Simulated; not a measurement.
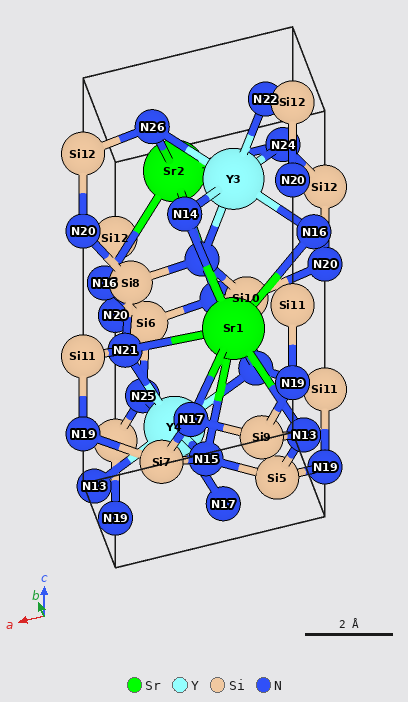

*The input geometry (ball-and-stick view of the cell of the calculation, seen at an oblique angle; atoms are numbered from 1 in the order of the input).*

# SrYSi₄N₇: geometry relaxation (part 1 of 3)

The run: geometry relaxation of SrYSi₄N₇ (26 atoms in the cell). Method and program: DFT r2SCAN, scalar-relativistic, plane waves, PAW, no spin polarisation.

The structure derives from an entry of the Crystallography Open Database. Figures and captions count atoms from 1; the log counts them from 0 in places.

**Input file**
```yaml
crystal:
  lattice:
    - [6.0545575046, 0.0, 0.0]
    - [-3.0272787523, 5.2434006076, 0.0]
    - [0.0, 0.0, 9.8803910845]
  atoms:
    - { symbol: Sr, position: [0.3333333333, 0.6666666667, 0.36767014] }
    - { symbol: Sr, position: [0.6666666667, 0.3333333333, 0.86767014] }
    - { symbol: "Y", position: [0.3333333333, 0.6666666667, 0.7366162809] }
    - { symbol: "Y", position: [0.6666666667, 0.3333333333, 0.2366162809] }
    - { symbol: Si, position: [0.1739151714, 0.3478303429, 0.0460362815] }
    - { symbol: Si, position: [0.8260848286, 0.1739151714, 0.5460362815] }
    - { symbol: Si, position: [0.6521696571, 0.8260848286, 0.0460362815] }
    - { symbol: Si, position: [0.8260848286, 0.6521696571, 0.5460362815] }
    - { symbol: Si, position: [0.1739151714, 0.8260848286, 0.0460362815] }
    - { symbol: Si, position: [0.3478303429, 0.1739151714, 0.5460362815] }
    - { symbol: Si, position: [0.0, 0.0, 0.313577857] }
    - { symbol: Si, position: [0.0, 0.0, 0.813577857] }
    - { symbol: "N", position: [0.0225489239, 0.5112744619, 0.0981854685] }
    - { symbol: "N", position: [0.5112744619, 0.0225489239, 0.5981854685] }
    - { symbol: "N", position: [0.4887255381, 0.5112744619, 0.0981854685] }
    - { symbol: "N", position: [0.9774510761, 0.4887255381, 0.5981854685] }
    - { symbol: "N", position: [0.4887255381, 0.9774510761, 0.0981854685] }
    - { symbol: "N", position: [0.5112744619, 0.4887255381, 0.5981854685] }
    - { symbol: "N", position: [0.0, 0.0, 0.1226345865] }
    - { symbol: "N", position: [0.0, 0.0, 0.6226345865] }
    - { symbol: "N", position: [0.8467800362, 0.6935600725, 0.3732119619] }
    - { symbol: "N", position: [0.1532199638, 0.8467800362, 0.8732119619] }
    - { symbol: "N", position: [0.3064399275, 0.1532199638, 0.3732119619] }
    - { symbol: "N", position: [0.1532199638, 0.3064399275, 0.8732119619] }
    - { symbol: "N", position: [0.8467800362, 0.1532199638, 0.3732119619] }
    - { symbol: "N", position: [0.6935600725, 0.8467800362, 0.8732119619] }
basis:
  ecutwfc: 500
kpoints:
  mp_grid: { grid: [6, 6, 4] }
hamiltonian:
  xc: r2scan
scf:
  occupations: { method: gaussian, width: 0.02 }
output:
  forces: true
  stress: true
  eigenvalues: true
  write_density: true
  write_potential: true
  elf: true
  volumetric_format: npy
relax:
  adjacent_minimum: "off"
  f_tol: 0.005
  max_steps: 50
  cell: { stress_tol: 0.05 }
```

Hardware: 8 threads of Intel Xeon (Sapphire Rapids), 32 GiB of memory available, shared host.

Launch command:
```bash
dft run input.yaml --threads 8 --pin off --max-ram 22528MiB --backend cpu --events-out ev --progress --plain --runs-dir out
```

**What the program printed**
```
Engine: dft, x86_64-unknown-linux-gnu
Pseudopotentials: kind: paw
Pseudopotential: Sr, paw, valence charge 10, recommended cutoff 500 eV (meta_gga), Sr.paw
Pseudopotential: Y, paw, valence charge 11, recommended cutoff 500 eV (meta_gga), Y.paw
Pseudopotential: Si, paw, valence charge 4, recommended cutoff 500 eV (meta_gga), Si.paw
Pseudopotential: N, paw, valence charge 5, recommended cutoff 500 eV (meta_gga), N.paw
Functional definition: r2SCAN
  parameter k0 = 0.174
  parameter k1 = 0.065
  parameter a1 = 4.9479
  exchange = r2scan_x(k0 = k0, k1 = k1, a1 = a1)
  correlation = r2scan_c
Crystal: 26 atoms, lattice volume = 313.668 Å³
Basis set: ecut = 500 eV, 8005 PW (Γ), exchange–correlation on 180×180×300 points (64 copies of the dense FFT grid, shifted against one another)
Bands: 98, of which v1, the nominal top of the filled ones, is band 72 counted from 1 (71 counted from 0)
Symmetry: 12 space group operations
Space group: P63mc (ITA 186), of the structure as read, at distance tolerance 6.8e-5 Å
k-points: 21 of 144 (time reversal used)
Non-local potential: Sr, projectors of the file, l = 0: 3, l = 1: 2, l = 2: 2
Non-local potential: Y, projectors of the file, l = 0: 3, l = 1: 2, l = 2: 2, l = 3: 1
Non-local potential: Si, projectors of the file, l = 0: 2, l = 1: 2, l = 2: 2
Non-local potential: N, projectors of the file, l = 0: 2, l = 1: 2, l = 2: 1
PAW form: soft (Blöchl's): semilocal exchange-correlation on the pseudo side does not see the compensation charge
PAW frozen core: Sr, regenerated for the run's functional (the file was generated under x = pbe(κ = 0.804, μ = 0.2195149727645171), c = pbe(β = 0.06672455060314922))
PAW frozen core: Y, regenerated for the run's functional (the file was generated under x = pbe(κ = 0.804, μ = 0.2195149727645171), c = pbe(β = 0.06672455060314922))
PAW frozen core: Si, regenerated for the run's functional (the file was generated under x = pbe(κ = 0.804, μ = 0.2195149727645171), c = pbe(β = 0.06672455060314922))
PAW frozen core: N, regenerated for the run's functional (the file was generated under x = pbe(κ = 0.804, μ = 0.2195149727645171), c = pbe(β = 0.06672455060314922))
PAW one-centre angular grid: Sr, 302 points (default); XC on 160 Gauss nodes
PAW one-centre angular grid: Y, 590 points (default); XC on 160 Gauss nodes
PAW one-centre angular grid: Si, 302 points (default); XC on 160 Gauss nodes
PAW one-centre angular grid: N, 302 points (default); XC on 160 Gauss nodes
Initial density: superposition of atomic densities (neutral atoms: chi_scale 0, normalization atom), corrected by the library's trained network
Initial wavefunctions: pseudopotential atomic-orbital guess
Functional: x = r2scan, c = r2scan; τ floored in thin density (d = 2e-4 eV/Å³)
SCF iter   1: F=—  HF=-25367.126883 eV  |F-HF|=—  |Δ(HF+E_count)|=         —  Δρ=7.87e-3  dr2=2.14e-1  dr2_τ=2.17e0  ethr=1.77e-3  ⟨swp⟩=8.2  Hψ=11161  notcnv=0  defer=161
preconditioner: auto → Resta (q_TF=auto, 2.396 Å⁻¹)  ε∞=3.6  [insulator: Δε(μ)=3.369 eV  Ē_g=15.160 eV  σ=0.020 eV  W_gap=1.00  n_scr=66 (ndim 8)  ℏωp=24.5 eV  f_vac=0.000  D(μ)=0.00/eV (n_scr^D=0)  ε∞_Penn≈3.6]
SCF iter   2: F=—  HF=-25367.802787 eV  |F-HF|=—  |Δ(HF+E_count)|=   6.76e-1  Δρ=5.29e-3  dr2=6.52e-2  dr2_τ=3.14e-3  ethr=1.49e-4  ⟨swp⟩=3.0  Hψ=3962  notcnv=0  defer=413
SCF iter   3: F=—  HF=-25367.791338 eV  |F-HF|=—  |Δ(HF+E_count)|=   1.14e-2  Δρ=1.52e-3  dr2=7.36e-3  dr2_τ=1.78e-3  ethr=4.53e-5  ⟨swp⟩=2.1  Hψ=3083  notcnv=0  defer=413
SCF iter   4: F=—  HF=-25367.789919 eV  |F-HF|=—  |Δ(HF+E_count)|=   1.42e-3  Δρ=4.23e-4  dr2=3.77e-4  dr2_τ=1.30e-4  ethr=5.11e-6  ⟨swp⟩=2.0  Hψ=3054  notcnv=0  defer=413
SCF iter   5: F=—  HF=-25367.789934 eV  |F-HF|=—  |Δ(HF+E_count)|=   1.47e-5  Δρ=1.23e-4  dr2=3.65e-5  dr2_τ=1.96e-6  ethr=2.62e-7  ⟨swp⟩=2.0  Hψ=2768  notcnv=0  defer=413
SCF iter   6: F=—  HF=-25367.789537 eV  |F-HF|=—  |Δ(HF+E_count)|=   3.96e-4  Δρ=2.16e-5  dr2=1.64e-6  dr2_τ=9.03e-8  ethr=2.53e-8  ⟨swp⟩=2.0  Hψ=2980  notcnv=0  defer=413
SCF iter   7: F=—  HF=-25367.789538 eV  |F-HF|=—  |Δ(HF+E_count)|=   3.78e-7  Δρ=1.02e-5  dr2=3.53e-7  dr2_τ=3.60e-8  ethr=1.14e-9  ⟨swp⟩=2.0  Hψ=3129  notcnv=0  defer=413
SCF iter   8: F=-25367.789538 eV  HF=-25367.789538 eV  |F-HF|=1.07e-8  |Δ(HF+E_count)|=   4.99e-8  Δρ=2.46e-6  dr2=2.22e-8  dr2_τ=1.76e-9  ethr=6.94e-11  ⟨swp⟩=18.8  Hψ=17918  notcnv=0
SCF 1 converged in 8 iterations: F = -25367.789538 eV  dr2 = 2.22e-8
  greatest PAW one-centre occupation: 0.996 electrons in one spin orbital (limit 2), on the Y atom at site 3 (counted from 0), in its partial waves of l = 0
relax step   1: F+E_penalty+E_count = -25367.78953770 eV  Δ(F+E_penalty+E_count) = +0.000e0 eV  max|allowed force component| = 2.719e-1 eV/Å  Δτ_max = 0.0000 Å  P = -4.020 GPa  Ω = 313.668 Å³  (8 SCF iters, dr2 threshold 1.00e-7 eV, accepted)
Crystal: 26 atoms, lattice volume = 309.049 Å³
Basis set: ecut = 500 eV, 7739 PW (Γ), exchange–correlation on 180×180×300 points (64 copies of the dense FFT grid, shifted against one another)
Initial density: handed on by an earlier stage of this run
Initial wavefunctions: those handed on with the density
iter 1 solved again at ethr=1.95e-5 eV; its pass at ethr=3.10e-3 eV (dr2=2.81e-2 eV) is discarded
SCF iter   1: F=—  HF=-25367.843467 eV  |F-HF|=—  |Δ(HF+E_count)|=         —  Δρ=2.67e-3  dr2=2.63e-2  dr2_τ=2.46e-2  ethr=1.95e-5  ⟨swp⟩=5.1  Hψ=8774  notcnv=0
preconditioner: auto → Resta (q_TF=auto, 2.402 Å⁻¹)  ε∞=3.6  [insulator: Δε(μ)=3.428 eV  Ē_g=15.223 eV  σ=0.020 eV  W_gap=1.00  n_scr=66 (ndim 8)  ℏωp=24.6 eV  f_vac=0.000  D(μ)=0.00/eV (n_scr^D=0)  ε∞_Penn≈3.6]
SCF iter   2: F=—  HF=-25367.857841 eV  |F-HF|=—  |Δ(HF+E_count)|=   1.44e-2  Δρ=9.31e-4  dr2=3.08e-3  dr2_τ=4.84e-4  ethr=1.83e-5  ⟨swp⟩=3.2  Hψ=3787  notcnv=0
SCF iter   3: F=—  HF=-25367.857742 eV  |F-HF|=—  |Δ(HF+E_count)|=   9.98e-5  Δρ=3.83e-4  dr2=4.71e-4  dr2_τ=2.97e-5  ethr=2.14e-6  ⟨swp⟩=2.7  Hψ=3569  notcnv=0
SCF iter   4: F=—  HF=-25367.857349 eV  |F-HF|=—  |Δ(HF+E_count)|=   3.93e-4  Δρ=1.15e-4  dr2=3.57e-5  dr2_τ=6.91e-6  ethr=3.27e-7  ⟨swp⟩=2.7  Hψ=3641  notcnv=0
SCF iter   5: F=—  HF=-25367.857349 eV  |F-HF|=—  |Δ(HF+E_count)|=   1.06e-7  Δρ=3.52e-5  dr2=3.11e-6  dr2_τ=5.53e-7  ethr=2.48e-8  ⟨swp⟩=2.0  Hψ=3178  notcnv=0
SCF iter   6: F=-25367.857349 eV  HF=-25367.857349 eV  |F-HF|=4.88e-8  |Δ(HF+E_count)|=   7.19e-7  Δρ=6.81e-6  dr2=1.08e-7  dr2_τ=9.37e-9  ethr=1.81e-9  ⟨swp⟩=15.4  Hψ=18491  notcnv=0
SCF 2 converged in 6 iterations: F = -25367.857349 eV  dr2 = 1.08e-7
  greatest PAW one-centre occupation: 0.997 electrons in one spin orbital (limit 2), on the Y atom at site 2 (counted from 0), in its partial waves of l = 0
relax step   2: F+E_penalty+E_count = -25367.85734932 eV  Δ(F+E_penalty+E_count) = -6.781e-2 eV  max|allowed force component| = 2.644e-1 eV/Å  Δτ_max = 0.0039 Å  P = -1.301 GPa  Ω = 309.049 Å³  energy of the carried Pulay correction = +1.379e-3 eV  (6 SCF iters, dr2 threshold 2.60e-6 eV, accepted)
Crystal: 26 atoms, lattice volume = 307.572 Å³
Basis set: ecut = 500 eV, 7715 PW (Γ), exchange–correlation on 180×180×300 points (64 copies of the dense FFT grid, shifted against one another)
iter 1 solved again at ethr=9.46e-6 eV; its pass at ethr=3.10e-3 eV (dr2=1.36e-2 eV) is discarded
SCF iter   1: F=—  HF=-25367.877516 eV  |F-HF|=—  |Δ(HF+E_count)|=         —  Δρ=1.84e-3  dr2=1.33e-2  dr2_τ=2.28e-2  ethr=9.46e-6  ⟨swp⟩=4.4  Hψ=7899  notcnv=0
preconditioner: auto → Resta (q_TF=auto, 2.404 Å⁻¹)  ε∞=3.6  [insulator: Δε(μ)=3.461 eV  Ē_g=15.251 eV  σ=0.020 eV  W_gap=1.00  n_scr=66 (ndim 8)  ℏωp=24.7 eV  f_vac=0.000  D(μ)=0.00/eV (n_scr^D=0)  ε∞_Penn≈3.6]
SCF iter   2: F=—  HF=-25367.878205 eV  |F-HF|=—  |Δ(HF+E_count)|=   6.89e-4  Δρ=6.71e-4  dr2=1.51e-3  dr2_τ=2.20e-4  ethr=9.24e-6  ⟨swp⟩=3.1  Hψ=3615  notcnv=0
SCF iter   3: F=—  HF=-25367.877503 eV  |F-HF|=—  |Δ(HF+E_count)|=   7.02e-4  Δρ=2.21e-4  dr2=1.23e-4  dr2_τ=1.37e-5  ethr=1.05e-6  ⟨swp⟩=2.0  Hψ=2780  notcnv=0
SCF iter   4: F=—  HF=-25367.877499 eV  |F-HF|=—  |Δ(HF+E_count)|=   4.10e-6  Δρ=6.68e-5  dr2=1.03e-5  dr2_τ=1.60e-6  ethr=8.55e-8  ⟨swp⟩=2.1  Hψ=3108  notcnv=0
SCF iter   5: F=-25367.877501 eV  HF=-25367.877501 eV  |F-HF|=2.47e-7  |Δ(HF+E_count)|=   2.15e-6  Δρ=2.16e-5  dr2=1.25e-6  dr2_τ=2.37e-7  ethr=1.81e-9  ⟨swp⟩=16.0  Hψ=18939  notcnv=0
SCF 3 converged in 5 iterations: F = -25367.877501 eV  dr2 = 1.25e-6
  Residual-converged pass: ⟨swp⟩=1.0  Hψ=2142  notcnv=0  max |occ|·‖R‖ = 7.0e-9 eV (tolerance 1.0e-8 eV)  dr2=1.25e-6  dr2_τ=2.37e-7  dr2_onsite=5.78e-8  max |Δocc| = 0.0e0
  greatest PAW one-centre occupation: 0.997 electrons in one spin orbital (limit 2), on the Y atom at site 3 (counted from 0), in its partial waves of l = 0
relax step   3: F+E_penalty+E_count = -25367.87750080 eV  Δ(F+E_penalty+E_count) = -2.015e-2 eV  max|allowed force component| = 5.123e-2 eV/Å  Δτ_max = 0.0078 Å  P = +0.003 GPa  Ω = 307.572 Å³  energy of the carried Pulay correction = +1.824e-3 eV  (5 SCF iters, dr2 threshold 2.60e-6 eV, accepted)
Crystal: 26 atoms, lattice volume = 307.583 Å³
iter 1 solved again at ethr=2.65e-6 eV; its pass at ethr=3.10e-3 eV (dr2=3.81e-3 eV) is discarded
SCF iter   1: F=—  HF=-25367.866797 eV  |F-HF|=—  |Δ(HF+E_count)|=         —  Δρ=9.19e-4  dr2=4.08e-3  dr2_τ=3.35e-2  ethr=2.65e-6  ⟨swp⟩=3.1  Hψ=11042  notcnv=0
preconditioner: auto → Resta (q_TF=auto, 2.404 Å⁻¹)  ε∞=3.6  [insulator: Δε(μ)=3.437 eV  Ē_g=15.239 eV  σ=0.020 eV  W_gap=1.00  n_scr=66 (ndim 8)  ℏωp=24.7 eV  f_vac=0.000  D(μ)=0.00/eV (n_scr^D=0)  ε∞_Penn≈3.6]
SCF iter   2: F=—  HF=-25367.877503 eV  |F-HF|=—  |Δ(HF+E_count)|=   1.07e-2  Δρ=4.96e-4  dr2=1.04e-3  dr2_τ=4.80e-5  ethr=2.65e-6  ⟨swp⟩=2.0  Hψ=4074  notcnv=0
SCF iter   3: F=—  HF=-25367.877179 eV  |F-HF|=—  |Δ(HF+E_count)|=   3.24e-4  Δρ=9.55e-5  dr2=2.26e-5  dr2_τ=7.38e-6  ethr=7.24e-7  ⟨swp⟩=2.0  Hψ=3305  notcnv=0
SCF iter   4: F=—  HF=-25367.876793 eV  |F-HF|=—  |Δ(HF+E_count)|=   3.86e-4  Δρ=4.07e-5  dr2=4.06e-6  dr2_τ=9.15e-7  ethr=1.57e-8  ⟨swp⟩=2.0  Hψ=3522  notcnv=0
SCF iter   5: F=—  HF=-25367.876794 eV  |F-HF|=—  |Δ(HF+E_count)|=   9.30e-7  Δρ=1.10e-5  dr2=3.06e-7  dr2_τ=6.22e-8  ethr=2.82e-9  ⟨swp⟩=2.0  Hψ=3522  notcnv=0
SCF iter   6: F=-25367.876794 eV  HF=-25367.876794 eV  |F-HF|=4.73e-9  |Δ(HF+E_count)|=   1.10e-7  Δρ=3.39e-6  dr2=2.43e-8  dr2_τ=5.58e-9  ethr=1.14e-10  ⟨swp⟩=13.4  Hψ=16501  notcnv=0
SCF 4 converged in 6 iterations: F = -25367.876794 eV  dr2 = 2.43e-8
relax step   4: F+E_penalty+E_count = -25367.87679407 eV  Δ(F+E_penalty+E_count) = +7.067e-4 eV  max|allowed force component| = 7.253e-2 eV/Å  Δτ_max = 0.0207 Å  P = +0.099 GPa  Ω = 307.583 Å³  energy of the carried Pulay correction = +1.821e-3 eV  (6 SCF iters, dr2 threshold 1.64e-7 eV, rejected (line search))
Crystal: 26 atoms, lattice volume = 307.661 Å³
iter 1 solved again at ethr=1.20e-6 eV; its pass at ethr=3.10e-3 eV (dr2=1.73e-3 eV) is discarded
```

The r2SCAN cell relaxation behind this (26 atoms in its input) took 89 s of wall time on 8 threads of Intel Xeon Platinum 8488C (Sapphire Rapids). The machine was shared, and the program was a development build.
